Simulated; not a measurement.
# S_O (−1) in a 80-atom cell of In2O3 (R-3c)

Aim: the structure, spin and electronic states of S_O in In2O3 (R-3c) with charge −1. The model is a cell of 80 host atoms with 1 O taken out and 1 S put in.

Program: an electronic-structure code. Level of theory: plane-wave PAW DFT, r2SCAN; relaxation and single points of a defect supercell at fixed charge in a uniform background. Results are calculated unless marked as measured.

## Step 1: The structure

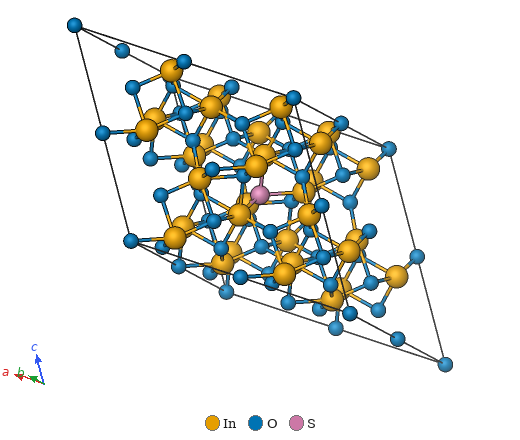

The cell as given, from a free direction (indium orange, oxygen blue, sulfur pink). Bonds to atoms that aren't drawn are left out. Some periodic images of atoms are drawn too.

The cell holds 80 atoms: 32 In, 47 O and 1 S. Its edges and angles: a = 11.607 Å, b = 11.607 Å, c = 11.607 Å, α = 56.7°, β = 56.7°, γ = 56.7°. It derives from In2O3 (space group R-3c). Nearest the centre at fractional (0.523, 0.375, 0.727): S55 at 0.00 Å, In74 at 2.13 Å, In53 at 2.13 Å, In12 at 2.26 Å, In11 at 2.26 Å, O6 at 2.83 Å, O37 at 2.83 Å, O38 at 2.95 Å. The cell carries charge −1.

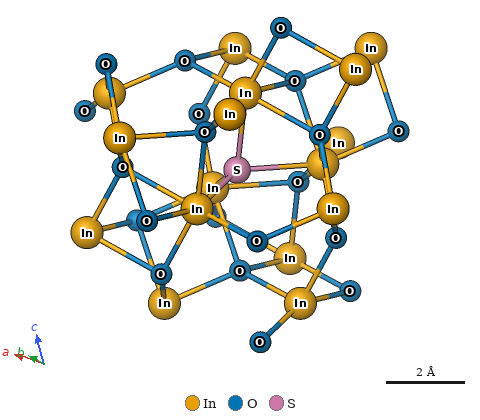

The atoms within 5 Å of the centre.

Coordinates:

```xyz
80
Lattice="5.5087 3.1804 9.7090 -5.5087 3.1804 9.7090 0.0000 -6.3609 9.7090" Properties=species:S:1:pos:R:3 pbc="T T T"
In    0.0000    0.0000    9.3634
In    0.0000    0.0000   12.4819
In    0.0000    0.0000    5.2001
In    0.0000    0.0000    2.0816
O    -1.9374   -0.1753    6.0681
O     0.8169    1.7655    6.0681
O     1.1205   -1.5902    6.0681
O     1.9374    0.1753    8.4954
O    -1.1205    1.5902    8.4954
O    -0.8169   -1.7655    8.4954
In    0.0000   -3.1804   14.2179
In    0.0000   -3.1804   17.3364
In    0.0000   -3.1804   10.0546
In    0.0000   -3.1804    6.9361
O    -1.9374   -3.3557   10.9226
O     0.8169   -1.4149   10.9226
O     1.1205   -4.7707   10.9226
O     1.9374   -3.0052   13.3499
O    -1.1205   -1.5902   13.3499
O    -0.8169   -4.9460   13.3499
In   -2.7543    1.5902   14.2179
In   -2.7543    1.5902   17.3364
In   -2.7543    1.5902   10.0546
In   -2.7543    1.5902    6.9361
O    -4.6918    1.4149   10.9226
O    -1.9374    3.3557   10.9226
O    -1.6338    0.0000   10.9226
O    -0.8169    1.7655   13.3499
O    -3.8749    3.1804   13.3499
O    -3.5713   -0.1753   13.3499
In   -2.7543   -1.5902   19.0724
In   -2.7543   -1.5902   22.1909
In   -2.7543   -1.5902   14.9091
In   -2.7543   -1.5902   11.7906
O    -4.6918   -1.7655   15.7771
O    -1.9374    0.1753   15.7771
O    -1.6338   -3.1804   15.7771
O    -0.8169   -1.4149   18.2044
O    -3.8749    0.0000   18.2044
O    -3.5713   -3.3557   18.2044
In    2.7543    1.5902   14.2179
In    2.7543    1.5902   17.3364
In    2.7543    1.5902   10.0546
In    2.7543    1.5902    6.9361
O     0.8169    1.4149   10.9226
O     3.5713    3.3557   10.9226
O     3.8749    0.0000   10.9226
O     4.6918    1.7655   13.3499
O     1.6338    3.1804   13.3499
O     1.9374   -0.1753   13.3499
In    2.7543   -1.5902   19.0724
In    2.7543   -1.5902   22.1909
In    2.7543   -1.5902   14.9091
In    2.7543   -1.5902   11.7906
S     0.8169   -1.7655   15.7771
O     3.5713    0.1753   15.7771
O     3.8749   -3.1804   15.7771
O     4.6918   -1.4149   18.2044
O     1.6338    0.0000   18.2044
O     1.9374   -3.3557   18.2044
In    0.0000    3.1804   19.0724
In    0.0000    3.1804   22.1909
In    0.0000    3.1804   14.9091
In    0.0000    3.1804   11.7906
O    -1.9374    3.0052   15.7771
O     0.8169    4.9460   15.7771
O     1.1205    1.5902   15.7771
O     1.9374    3.3557   18.2044
O    -1.1205    4.7707   18.2044
O    -0.8169    1.4149   18.2044
In    0.0000    0.0000   23.9269
In    0.0000    0.0000   27.0454
In    0.0000    0.0000   19.7636
In    0.0000    0.0000   16.6451
O    -1.9374   -0.1753   20.6316
O     0.8169    1.7655   20.6316
O     1.1205   -1.5902   20.6316
O     1.9374    0.1753   23.0589
O    -1.1205    1.5902   23.0589
O    -0.8169   -1.7655   23.0589
```

Known beforehand: the electronic dielectric constant, (5.22, 5.22, 4.98), and the static one, (12.14, 12.14, 15.15), computed on the host (DFPT, PBEsol, on the r2SCAN cell), and a cell off the functional's own equilibrium shifts the ionic part.

The cell's shortest repeat is 11.0 Å.

Spin is on, and the cell's moment is fixed at 1 μB.

## Step 2: Geometry, r2SCAN

Random displacements of about 0.05 Å break the site symmetry at the start, so that the relaxation can reach a distorted minimum if there is one. Forces are taken at one point at (¼, ¼, ¼). The cell holds 1 electron more than the neutral one, with a uniform background that keeps it neutral on the whole. The electron count is odd, so at least one spin is unpaired; this run locks the moment at 1 μB.

File qm1_M1.relax/input.yaml:

```yaml
crystal:
  lattice:
    - [2.75434774, 1.59022343, 4.85449674]
    - [-2.75434774, 1.59022343, 4.85449674]
    - [0.0, -3.1804468, 4.85449676]
  atoms:
    - { symbol: In, position: [0.64293421, 0.64293421, 0.64293421] }
    - { symbol: In, position: [0.85706579, 0.85706579, 0.85706579] }
    - { symbol: In, position: [0.35706579, 0.35706579, 0.35706579] }
    - { symbol: In, position: [0.14293421, 0.14293421, 0.14293421] }
    - { symbol: O, position: [0.04658888, 0.75, 0.45341112] }
    - { symbol: O, position: [0.75, 0.45341112, 0.04658888] }
    - { symbol: O, position: [0.45341112, 0.04658888, 0.75] }
    - { symbol: O, position: [0.95341112, 0.25, 0.54658888] }
    - { symbol: O, position: [0.54658888, 0.95341112, 0.25] }
    - { symbol: O, position: [0.25, 0.54658888, 0.95341112] }
  supercell: [2, 2, 2]
  defects: [{ substitution: { at: 54, symbol: S } }]
total_charge: -1
basis:
  ecutwfc: 500
  xc_grid: 2
hamiltonian:
  xc: r2scan
  pseudopotentials: { kind: paw, paw: { folder: soft_1 } }
kpoints:
  mp_grid: { grid: [1, 1, 1], shift: [0.25, 0.25, 0.25] }
magnetization:
  spin_polarized: true
  initial_magnetization: 1
  spin_locking: { lock_magnetization: hard }
scf:
  occupations: { method: fixed }
  max_iter: 100
output:
  forces: true
  charged_corrections:
    epsilon: [5.22, 5.22, 4.98]
    static_epsilon: [12.14, 12.14, 15.15]
relax:
  f_tol: 0.02
  max_steps: 80
  random_displacement: { amplitude: 0.05, seed: 6866 }
checkpoint:
  write: "../qm1_M1.relax.run"
  compress: false
  write_wavefunctions: true
  write_every: 100000
```

Command:

```sh
> dft run input.yaml --threads 8 --pin off --max-ram 15073MiB --backend cpu --events-out ev --progress --plain --runs-dir out
```

Numbers of over 12 decimals in the logs are rounded to 6 here.

The log of the run:

```text
[... repeated set-up lines and file paths are left out, and long positions are rounded to six places ...]
Warning: This run holds its total moment fixed (magnetization.spin_locking.lock_magnetization: hard) and mixes its density by anderson or broyden (scf.mixing.algorithm, typed or taken by auto). [...]
Engine: dft, x86_64-unknown-linux-gnu
Pseudopotentials: kind: paw
Pseudopotential: In, paw, valence charge 13, recommended cutoff 500 eV (meta_gga), soft_1/In.paw
Pseudopotential: O, paw, valence charge 6, recommended cutoff 500 eV (meta_gga), soft_1/O.paw
Pseudopotential: S, paw, valence charge 6, recommended cutoff 500 eV (meta_gga), soft_1/S.paw
Functional definition: r2SCAN
  parameter k0 = 0.174
  parameter k1 = 0.065
  parameter a1 = 4.9479
  exchange = r2scan_x(k0 = k0, k1 = k1, a1 = a1)
  correlation = r2scan_c
Crystal: 80 atoms, lattice volume = 1020.616 Å³
Basis set: ecut = 500 eV, 25859 PW (Γ), exchange–correlation on 180×180×180 points (8 copies of the dense FFT grid, shifted against one another)
Bands: 433, of which v1, the nominal top of the filled ones, is band 353 counted from 1 (352 counted from 0)
Symmetry: 1 space group operations
k-points: 1
Non-local potential: In, projectors of the file, l = 0: 2, l = 1: 2, l = 2: 2, l = 3: 1
Non-local potential: O, projectors of the file, l = 0: 2, l = 1: 2, l = 2: 1
Non-local potential: S, projectors of the file, l = 0: 2, l = 1: 2, l = 2: 1
PAW form: soft (Blöchl's): semilocal exchange-correlation on the pseudo side does not see the compensation charge
PAW frozen core: In, regenerated for the run's functional (the file was generated under x = pbe(κ = 0.804, μ = 0.219515), c = pbe(β = 0.066725))
PAW frozen core: O, regenerated for the run's functional (the file was generated under x = pbe(κ = 0.804, μ = 0.219515), c = pbe(β = 0.066725))
PAW frozen core: S, regenerated for the run's functional (the file was generated under x = pbe(κ = 0.804, μ = 0.219515), c = pbe(β = 0.066725))
PAW one-centre angular grid: In, 590 points (default); XC on 160 Gauss nodes
PAW one-centre angular grid: O, 302 points (default); XC on 160 Gauss nodes
PAW one-centre angular grid: S, 302 points (default); XC on 160 Gauss nodes
Initial density: superposition of atomic densities (chi_scale 0.1, normalization cell, long waves kept (reshape's long-wave potential 0.25 eV rms))
Starting moments: Σ|m| = 1 μB on 80 of 80 sites
Initial wavefunctions: pseudopotential atomic-orbital guess
Functional: x = r2scan, c = r2scan; τ floored in thin density (d = 2e-4 eV/Å³)
SCF iter   1: F=—  HF=-207218.688279 eV  |F-HF|=—  |Δ(HF+E_count)|=         —  Δρ=3.60e-2 (↑3.48e-2 ↓3.60e-2)  dr2=3.85e1  dr2_τ=9.32e-1  dr2_m=3.99e-3  M=1.000 μB ∫|m|=1.016 μB  β_m=1.20  ethr=3.10e-3  ⟨swp⟩=6.0  Hψ=2902  notcnv=0  defer=146
preconditioner: auto → Resta (q_TF=auto, 2.565 Å⁻¹)  ε∞=4.0  [insulator: Δε(μ)=1.811 eV  Ē_g=17.785 eV  n_scr=294 (ndim 8)  ℏωp=30.9 eV  f_vac=0.000  ε∞_Penn≈4.0]
spin=Collinear: Resta preconditioning applied to the charge; magnetization (m = ρ↑ − ρ↓) channel mixes plain (no charge-response kernel on spin).
SCF iter   2: F=—  HF=-207216.608938 eV  |F-HF|=—  |Δ(HF+E_count)|=    2.08e0  Δρ=2.51e-2 (↑2.51e-2 ↓2.51e-2)  dr2=1.89e1  dr2_τ=1.09e-1  dr2_m=5.21e-5  M=1.000 μB ∫|m|=1.062 μB  β_m=1.20  ethr=3.10e-3  ⟨swp⟩=2.0  Hψ=951  notcnv=0  defer=152  κ⁻¹=1.0e0(r=1)
SCF iter   3: F=—  HF=-207214.796103 eV  |F-HF|=—  |Δ(HF+E_count)|=    1.81e0  Δρ=8.71e-3 (↑8.58e-3 ↓8.71e-3)  dr2=1.89e0  dr2_τ=2.78e-2  dr2_m=1.94e-4  M=1.000 μB ∫|m|=1.089 μB  β_m=1.20  ethr=2.68e-3  ⟨swp⟩=2.0  Hψ=1811  notcnv=0  defer=156  κ⁻¹=7.7e-2(r=2)
SCF iter   4: F=—  HF=-207214.671043 eV  |F-HF|=—  |Δ(HF+E_count)|=   1.25e-1  Δρ=4.28e-3 (↑4.28e-3 ↓4.21e-3)  dr2=3.79e-1  dr2_τ=8.84e-3  dr2_m=4.81e-5  M=1.000 μB ∫|m|=1.095 μB  β_m=1.20  ethr=2.67e-4  ⟨swp⟩=2.5  Hψ=1285  notcnv=0  defer=157  κ⁻¹=6.6e-3(r=3)
SCF iter   5: F=—  HF=-207214.767312 eV  |F-HF|=—  |Δ(HF+E_count)|=   9.63e-2  Δρ=1.14e-3 (↑1.14e-3 ↓1.11e-3)  dr2=4.82e-2  dr2_τ=4.75e-4  dr2_m=6.12e-5  M=1.000 μB ∫|m|=1.083 μB  β_m=1.20  ethr=5.37e-5  ⟨swp⟩=2.0  Hψ=1007  notcnv=0  defer=157  κ⁻¹=3.4e-4(r=4)
SCF iter   6: F=—  HF=-207214.783203 eV  |F-HF|=—  |Δ(HF+E_count)|=   1.59e-2  Δρ=5.97e-4 (↑5.82e-4 ↓5.97e-4)  dr2=8.50e-3  dr2_τ=1.21e-4  dr2_m=5.15e-5  M=1.000 μB ∫|m|=1.089 μB  β_m=1.20  ethr=6.84e-6  ⟨swp⟩=2.0  Hψ=1371  notcnv=0  defer=157  κ⁻¹=1.3e-4(r=5)
SCF iter   7: F=—  HF=-207214.785332 eV  |F-HF|=—  |Δ(HF+E_count)|=   2.13e-3  Δρ=2.72e-4 (↑2.66e-4 ↓2.72e-4)  dr2=2.18e-3  dr2_τ=3.72e-5  dr2_m=5.71e-6  M=1.000 μB ∫|m|=1.087 μB  β_m=1.20  ethr=1.21e-6  ⟨swp⟩=2.0  Hψ=1245  notcnv=0  defer=157  κ⁻¹=4.6e-5(r=6)
SCF iter   8: F=—  HF=-207214.785115 eV  |F-HF|=—  |Δ(HF+E_count)|=   2.17e-4  Δρ=9.65e-5 (↑9.65e-5 ↓8.55e-5)  dr2=3.31e-4  dr2_τ=4.84e-6  dr2_m=4.27e-6  M=1.000 μB ∫|m|=1.084 μB  β_m=1.20  ethr=3.09e-7  ⟨swp⟩=2.0  Hψ=1292  notcnv=0  defer=157  κ⁻¹=8.0e-6(r=7)
SCF iter   9: F=—  HF=-207214.785283 eV  |F-HF|=—  |Δ(HF+E_count)|=   1.68e-4  Δρ=4.15e-5 (↑4.03e-5 ↓4.15e-5)  dr2=5.87e-5  dr2_τ=9.85e-7  dr2_m=5.95e-7  M=1.000 μB ∫|m|=1.084 μB  β_m=1.20  ethr=4.70e-8  ⟨swp⟩=2.0  Hψ=1401  notcnv=0  defer=157  κ⁻¹=3.3e-6(r=8)
SCF iter  10: F=—  HF=-207214.785289 eV  |F-HF|=—  |Δ(HF+E_count)|=   5.69e-6  Δρ=2.24e-5 (↑2.24e-5 ↓2.14e-5)  dr2=1.09e-5  dr2_τ=3.44e-7  dr2_m=1.18e-7  M=1.000 μB ∫|m|=1.085 μB  β_m=1.20  ethr=8.33e-9  ⟨swp⟩=2.0  Hψ=1325  notcnv=0  defer=157  κ⁻¹=5.6e-7(r=8)
SCF iter  11: F=-207214.785279 eV  HF=-207214.785280 eV  |F-HF|=1.70e-6  |Δ(HF+E_count)|=   8.64e-6  Δρ=1.37e-5 (↑1.34e-5 ↓1.37e-5)  dr2=4.43e-6  dr2_τ=1.23e-7  dr2_m=1.89e-8  M=1.000 μB ∫|m|=1.084 μB  ethr=1.42e-9  ⟨swp⟩=4.0  Hψ=2192  notcnv=0
SCF 1 converged in 11 iterations: F = -207214.785279 eV  dr2 = 4.43e-6
  greatest PAW one-centre occupation: 0.990 electrons in one spin orbital (limit 2), on the In atom at site 33 (counted from 0), in its partial waves of l = 2
relax step   1: F+E_penalty+E_count = -207214.78527864 eV  Δ(F+E_penalty+E_count) = +0.000e0 eV  max|allowed force component| = 5.529e0 eV/Å  Δτ_max = 0.0000 Å  (11 SCF iters, dr2 threshold 1.00e-5 eV, accepted)
[... the SCF cycles and remarks between the steps are left out from here to the last step ...]
relax step   2: F+E_penalty+E_count = -207217.87321866 eV  Δ(F+E_penalty+E_count) = -3.088e0 eV  max|allowed force component| = 1.097e0 eV/Å  Δτ_max = 0.1948 Å  (9 SCF iters, dr2 threshold 1.00e-4 eV, accepted)
[...]
SCF iter   2: F=—  HF=-207218.550129 eV  |F-HF|=—  |Δ(HF+E_count)|=   9.00e-4  Δρ=1.15e-4 (↑1.15e-4 ↓1.15e-4)  dr2=3.34e-4  dr2_τ=5.33e-6  dr2_m=1.56e-8  M=1.000 μB ∫|m|=1.083 μB  β_m=1.20  ethr=1.43e-7  ⟨swp⟩=2.0  Hψ=1651  notcnv=0  defer=157  κ⁻¹=1.0e0(r=1)
SCF iter   3: F=—  HF=-207218.550097 eV  |F-HF|=—  |Δ(HF+E_count)|=   3.21e-5  Δρ=6.73e-5 (↑6.73e-5 ↓6.73e-5)  dr2=1.20e-4  dr2_τ=1.93e-6  dr2_m=2.70e-9  M=1.000 μB ∫|m|=1.083 μB  β_m=1.20  ethr=4.74e-8  ⟨swp⟩=2.0  Hψ=1325  notcnv=0  defer=152  κ⁻¹=2.3e-2(r=2)
SCF iter   4: F=—  HF=-207218.550127 eV  |F-HF|=—  |Δ(HF+E_count)|=   3.00e-5  Δρ=1.84e-5 (↑1.84e-5 ↓1.84e-5)  dr2=1.60e-5  dr2_τ=1.34e-7  dr2_m=1.31e-9  M=1.000 μB ∫|m|=1.083 μB  β_m=1.20  ethr=1.70e-8  ⟨swp⟩=2.0  Hψ=1325  notcnv=0  defer=152  κ⁻¹=7.6e-4(r=3)
SCF iter   5: F=—  HF=-207218.551642 eV  |F-HF|=—  |Δ(HF+E_count)|=   1.52e-3  Δρ=9.69e-6 (↑9.69e-6 ↓9.64e-6)  dr2=4.77e-6  dr2_τ=2.88e-8  dr2_m=1.60e-9  M=1.000 μB ∫|m|=1.083 μB  β_m=1.20  ethr=2.28e-9  ⟨swp⟩=2.0  Hψ=1005  notcnv=0  defer=152  κ⁻¹=3.8e-4(r=4)
SCF iter   6: F=—  HF=-207218.551642 eV  |F-HF|=—  |Δ(HF+E_count)|=   4.26e-7  Δρ=2.76e-6 (↑2.76e-6 ↓2.73e-6)  dr2=2.66e-7  dr2_τ=4.91e-9  dr2_m=1.16e-9  M=1.000 μB ∫|m|=1.083 μB  β_m=1.20  ethr=6.77e-10  ⟨swp⟩=2.0  Hψ=1325  notcnv=0  defer=152  κ⁻¹=5.8e-5(r=5)
SCF iter   7: F=-207218.551642 eV  HF=-207218.551642 eV  |F-HF|=1.17e-7  |Δ(HF+E_count)|=   1.06e-7  Δρ=1.91e-6 (↑1.87e-6 ↓1.91e-6)  dr2=9.40e-8  dr2_τ=1.82e-9  dr2_m=3.76e-10  M=1.000 μB ∫|m|=1.083 μB  ethr=1.42e-11  ⟨swp⟩=3.5  Hψ=2257  notcnv=0
SCF 5 converged in 7 iterations: F = -207218.551642 eV  dr2 = 9.40e-8
relax step   5: F+E_penalty+E_count = -207218.55164198 eV  Δ(F+E_penalty+E_count) = -1.919e-3 eV  max|allowed force component| = 3.592e-3 eV/Å  Δτ_max = 0.0060 Å  (7 SCF iters, accepted)
NSCF: frozen V_eff on 1 k-points
the band table was solved once a step of the walk had ended and its energy, with any forces and stress, was formed, with the checks that follow a solve (3377 applications of the Hamiltonian). They found nothing against the state; [...]
iter 1 solved again at ethr=1.33e-11 eV; its pass at ethr=3.10e-3 eV (dr2=9.40e-8 eV) is discarded
SCF iter   1: F=—  HF=-207218.551642 eV  |F-HF|=—  |Δ(HF+E_count)|=         —  Δρ=1.91e-6 (↑1.87e-6 ↓1.91e-6)  dr2=9.40e-8  dr2_τ=1.82e-9  dr2_m=3.75e-10  M=1.000 μB ∫|m|=1.083 μB  β_m=1.20  ethr=1.33e-11  ⟨swp⟩=1.0  Hψ=2402  notcnv=0
SCF iter   2: F=-207218.551642 eV  HF=-207218.551642 eV  |F-HF|=6.46e-8  |Δ(HF+E_count)|=   6.17e-8  Δρ=1.45e-6 (↑1.45e-6 ↓1.44e-6)  dr2=5.94e-8  dr2_τ=9.90e-10  dr2_m=1.49e-11  M=1.000 μB ∫|m|=1.083 μB  ethr=1.33e-11  ⟨swp⟩=2.0  Hψ=1579  notcnv=0
SCF 6 converged in 2 iterations: F = -207218.551642 eV  dr2 = 5.94e-8
NSCF: frozen V_eff on 1 k-points
the band table was solved once a step of the walk had ended and its energy, with any forces and stress, was formed, with the checks that follow a solve (2395 applications of the Hamiltonian). They found nothing against the state; [...]
SCF converged after 2 iterations
Stability not checked: this state was not tested for a lower state beside it, because the mixer in use, unlike msr1, does not test its closes by its own steps (another_mixer; see scf.mixing.algorithm and scf.lower_state_search)
Magnetization: 1.0000 μB (353.0000 up, 352.0000 down)
Absolute magnetization: 1.0533 μB (∫|ρ↑−ρ↓|, with the PAW one-centre terms)
Spin contamination: 0.0001 ħ² per cell (⟨S²⟩ above its minimum at these occupations)
Per-site moments (μB) at R_I (Å): [(0.00414429, 0.875944), (0.00473112, 0.877624), (0.00356125, 0.869804), [... 77 left out ...]
Free energy (F): -207218.551642 eV
Harris-Foulkes:  -207218.551642 eV  (|F-HF|=6.46e-8)
Internal energy: -207218.551642 eV  (E = F + TS)
E sigma→0 (E₀):  -207218.551642 eV
Fermi energy:    10.915899 (↑ 10.915899, ↓ 9.027678) eV
--- Per-component energies (eV) ---
  E_band       = -113.637684
  E_kinetic    = 15180.744490
  E_local      = -45040.840497  (includes V_loc(G=0)·N_el)
  E_nonlocal   = 13047.381203
  E_hartree    = 17799.239442
  E_xc         = -7598.602732
  E_vxc        = -7865.776942  (∫ρ·V_xc dr)
  E_paw        = -144067.142773  (= ΣΔE_a)
  E_vpaw       = -11538.569188  (= ΣTr[D̂ρ^β])
  E_aug_tail   = 0.009234  (compensation charges beyond the density's cutoff)
  E_vtau       = 504.936415  (kinetic-family band-sum trace: ∫τ·v_τ [+ j·A + Jᵃ·Aᵃ] dr)
  E_ewald      = -56568.626596
  E_core_change = 29.286587  (= ΣΔE_core)
  E_smearing   = -0.000000  (= −TS)
  E_closure    = -0.000000  (closes the sum)
  E_deformation_potential = -17.812051  (in the stress; not in F)
  Σ components = -207218.551642   (vs F -207218.551642, Δ=0.00e0)
--- Forces (eV/Å), atoms counted from 1 ---
  atom   1  In     0.00038389     0.00041219     0.00041222
  atom   2  In    -0.00009889     0.00018760    -0.00137379
  [... 3 atoms left out ...]
  atom   6  O      0.00062757    -0.00259778     0.00096391
  [... 4 atoms left out ...]
  atom  11  In     0.00341889     0.00076845     0.00299378
  atom  12  In    -0.00025479     0.00314372    -0.00345796
  [... 5 atoms left out ...]
  atom  18  O      0.00140641    -0.00002603    -0.00275530
  [... 18 atoms left out ...]
  atom  37  O     -0.00236993    -0.00047959    -0.00113863
  atom  38  O     -0.00042866     0.00052301     0.00264118
  [... 14 atoms left out ...]
  atom  53  In     0.00051871    -0.00189417     0.00000498
  [... 1 atom left out ...]
  atom  55  S      0.00167011     0.00360583     0.00000711
  [... 3 atoms left out ...]
  atom  59  O     -0.00091753    -0.00016550    -0.00108884
  [... 14 atoms left out ...]
  atom  74  In    -0.00105383    -0.00021191     0.00093911
  [... 6 atoms left out ...]
  max |Σ_I F_I| component: 3.38e-4 eV/Å
--- Charged-cell corrections in eV (Makov–Payne, q = -1.000 e, ε = [12.140, 12.140, 15.150]) ---
  F (periodic)     = -207218.551642  (uncorrected; the corrections below are reported, never added to it)
  E_corr1          = +0.158000  (monopole, q²α_M/2ε̄L, of the cell on which ε is isotropic)
  F Makov-Payne    = -207218.393642  (F + E_corr1; no measured alignment; for a localised charge, not one spread in a band: unchecked)
  no potential alignment in this run, which stands beside a crystal: run the host's input off dft write-host-input, and read the two finished runs by dft place-levels (neither reads a slab, a wire or a sheet, whose cell leaves a vacuum)
--- Band table (eV) ---
  k-point 0 ↑: bands = ["-9.8884", "-9.6278", "-9.5697", "-9.5348", [... 425 left out ...] "19.8345", "19.9047", "19.9774", "19.9883"]
  k-point 0 ↓: bands = ["-9.8731", "-9.6125", "-9.5548", "-9.5195", [... 425 left out ...] "19.8661", "19.9359", "20.0074", "20.0208"]
--- Relaxed structure (5 steps of the walk, 5 accepted, 0 SCFs on fresh bases) ---
  F+E_penalty+E_count = -207218.55164198 eV   max|allowed force component| = 3.592e-3 eV/Å
  atoms:
    - { symbol: In, position: [0.319515, 0.322891, 0.325021] }
    - { symbol: In, position: [0.429914, 0.425791, 0.432587] }
    [... 3 atoms left out ...]
    - { symbol: O, position: [0.370101, 0.226561, 0.027521] }
    [... 4 atoms left out ...]
    - { symbol: In, position: [0.312268, 0.313541, 0.827937] }
    - { symbol: In, position: [0.421697, 0.436105, 0.937378] }
    [... 5 atoms left out ...]
    - { symbol: O, position: [0.475734, 0.119448, 0.772738] }
    [... 18 atoms left out ...]
    - { symbol: O, position: [0.222119, 0.523069, 0.879550] }
    - { symbol: O, position: [0.476890, 0.630196, 0.773895] }
    [... 14 atoms left out ...]
    - { symbol: In, position: [0.698409, 0.150411, 0.671700] }
    [... 1 atom left out ...]
    - { symbol: S, position: [0.535250, 0.374804, 0.714414] }
    [... 3 atoms left out ...]
    - { symbol: O, position: [0.778322, 0.485710, 0.619027] }
    [... 14 atoms left out ...]
    - { symbol: In, position: [0.577923, 0.599214, 0.551224] }
    [... 6 atoms left out ...]
```

Elapsed: 3.7 min, on 8 threads of AMD EPYC 7R32 (Zen 2), shared host; peak memory 6.8 GiB.

(Part 1 of 2 ends here.)

[Logs are printed without paths, hosts, clocks, repeated set-up lines and the standing remarks that a program may print on its own settings, such as how far it seeks lower states.]

[Hosts, paths, dates, database ids (printed as entryN), source tags and the programs' standing remarks are cut or masked in the printed files.]

[A defect's name tells the site on which it was built; relaxed atoms can leave that site.]

[For some hosts the program warned that the k-mesh of the response run may be too coarse for force constants and the static dielectric constant; such warnings are not shown here.]
